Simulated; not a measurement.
**MgRh(100) (Pm-3m bulk, 9 atomic planes (those closer than 0.6 Å count as one), 12 Å, Rh-terminated, slab composition Rh5Mg4): images, spectra and barriers**

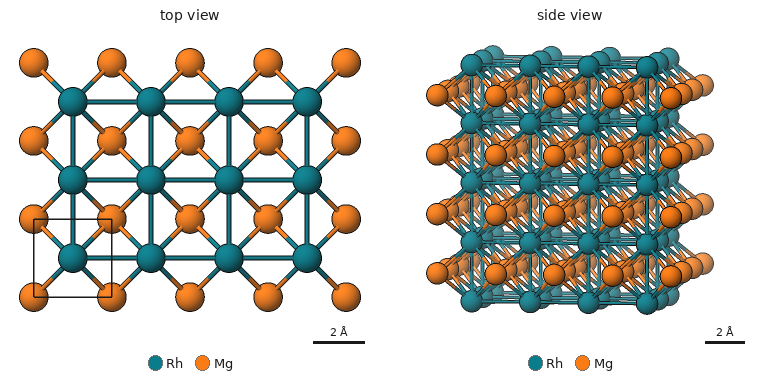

The relaxed structure from above and from the side.

The calculation used DFT PBE, scalar-relativistic, plane waves, PAW. Cutoff 420 eV, 16 × 16 k-points, Gaussian smearing 0.1 eV, dipole correction. The slab is a cut without reconstruction beyond its cell, at the source's lattice constants, with its lower half held fixed and the rest relaxed. No spin polarisation. The run couldn't confirm all of its levels under its output density. The run warns that the functional's potential is rough in the thin density of the vacuum, where the tip is; weak contrasts and barriers may feel it. On this mesh the free atoms still feel up to 0.11 eV/Å.

The STM signal is simulated in the Tersoff–Hamann approximation. Bias windows are sharp sums over the levels of the k mesh.

The calculation's input:

```yaml
crystal:
  lattice:
    - [3.0992, 0.0, 0.0]
    - [0.0, 3.0992, 0.0]
    - [0.0, 0.0, 29.3967998963]
  atoms:
    - { symbol: Rh, position: [0.5, 0.5, 0.2891471191] }
    - { symbol: Mg, position: [0.0, 0.0, 0.3418603393] }
    - { symbol: Rh, position: [0.5, 0.5, 0.3945735595] }
    - { symbol: Mg, position: [0.0, 0.0, 0.4472867798] }
    - { symbol: Rh, position: [0.5, 0.5, 0.5004143634] }
    - { symbol: Mg, position: [0.0, 0.0, 0.5535383837] }
    - { symbol: Rh, position: [0.5, 0.5, 0.606531879] }
    - { symbol: Mg, position: [0.0, 0.0, 0.6591410106] }
    - { symbol: Rh, position: [0.5, 0.5, 0.7097076106] }
basis:
  ecutwfc: 420.0
  fft_grid_basis: typed
kpoints:
  mp_grid: { grid: [16, 16, 1] }
hamiltonian:
  xc: pbe
  pseudopotentials: { kind: paw }
scf:
  occupations: { method: gaussian, width: 0.1 }
output:
  forces: true
  eigenvalues: true
  band_densities:
    - { e_range: [-2.0, -1.0] }
    - { e_range: [-1.0, -0.5] }
    - { e_range: [-0.5, -0.25] }
    - { e_range: [-0.25, 0.0] }
    - { e_range: [0.0, 0.25] }
    - { e_range: [0.25, 0.5] }
    - { e_range: [0.5, 1.0] }
    - { e_range: [1.0, 1.5] }
  band_residual_tolerance: 1.0e-05
  write_potential: true
  elf: true
  write_density: true
  volumetric_format: npy
efield:
  axis: 3
  dipole_correction: true
  ramp_width: 0.04
checkpoint:
  read: start.run
  write: ck
  compress: false
  write_wavefunctions: false
  write_every: 100000
```

Launched as:

```sh
dft run input.yaml --threads 1 --pin off --max-ram 2211MiB --backend cpu --events-out ev --progress --plain --runs-dir out
```

Run time of this step alone (it restarts from the relaxed density): 2.7 min on 1 thread of Arm Neoverse V1, with other jobs on the host, peak memory 0.86 GiB.

Part 1: One image

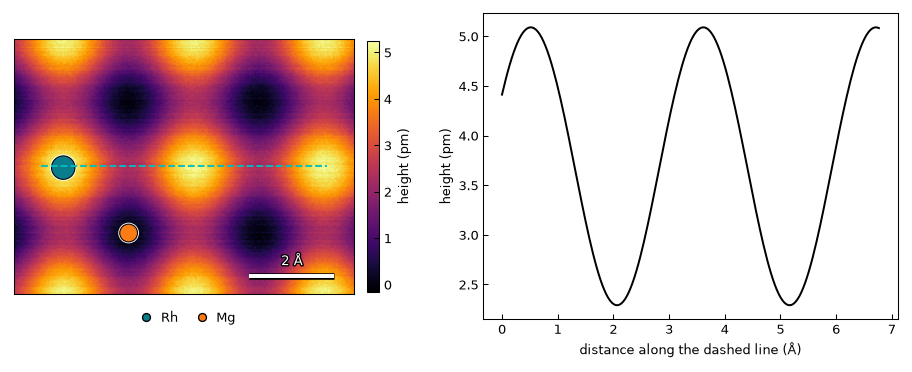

Constant-current image at a set point of 2.8 × 10⁻⁵ e/Å³ of this surface, sample bias +0.50 V. The atoms seen from above are drawn over one corner (deeper ones smaller). The right panel is the profile along the dashed line. Noise was added to mimic a scan.

Which atoms or sites appear bright, which dark, and how strong is the contrast?

Answer. The brightest spots lie over the top Rh atoms; the darkest points are over the Mg atoms 1.5 Å below the top plane. The corrugation is 5 pm at a mean tip height of 4.0 Å. So weak a contrast (5 pm) depends on the k-mesh and on the tip.

Part 2: Approach curves

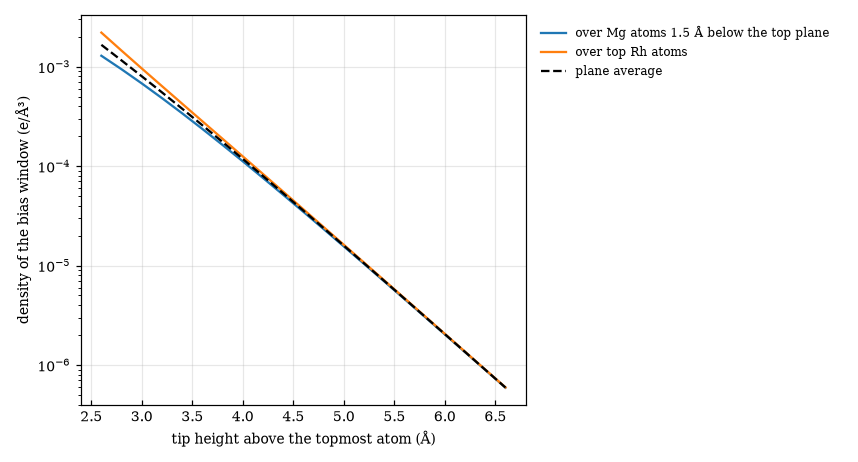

Approach curves over this surface at a sample bias of +1.00 V.

Estimate the decay constant and the apparent barrier, and compare with the vacuum level, which the run puts 4.48 eV above zero bias.

Answer. Near 4 Å the plane average falls as exp(−1.97 z/Å), a factor of 7.2 per ångström, which gives an apparent barrier of 3.7 eV (0.952 eV Å² times the slope squared). The upper edge of the window lies 3.48 eV under the vacuum level. The apparent barrier is close to 3.48 eV. At 4 Å the 0.50 eV of states nearest the upper edge carry 76 % of the density.

Part 3: States by depth

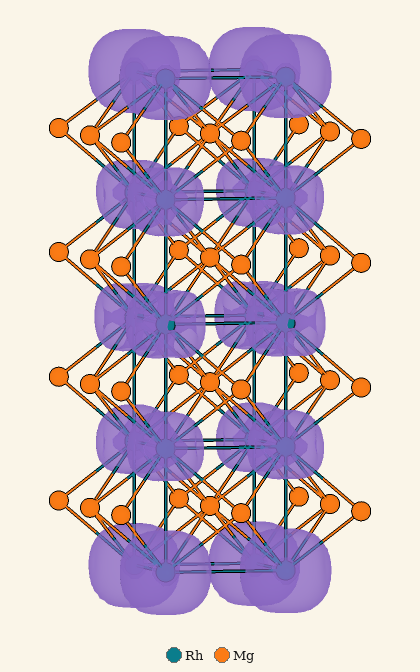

Density of all states between −0.50 and −0.25 eV (zero: the Fermi level) of this surface: purple isosurface at 4.0 × 10⁻² e/Å³, seen from the side.

The picture shows the smooth PAW orbitals' density alone, which lacks about 33 % of these states' charge, near the nuclei; the shares below count all of it.

How is this energy window spread over the atomic planes?

Answer. The window holds 4.4 states per cell. Shares by plane (space cut midway between planes), top to bottom: Rh 27 %, Mg 2 %, Rh 12 %, Mg 3 %, Rh 13 %, Mg 2 %, Rh 12 %, Mg 2 %, Rh 27 %; the outer planes' shares include the vacuum, and density in a gap between layers is shared out between the planes on either side. The outer planes of both faces hold more than their share.
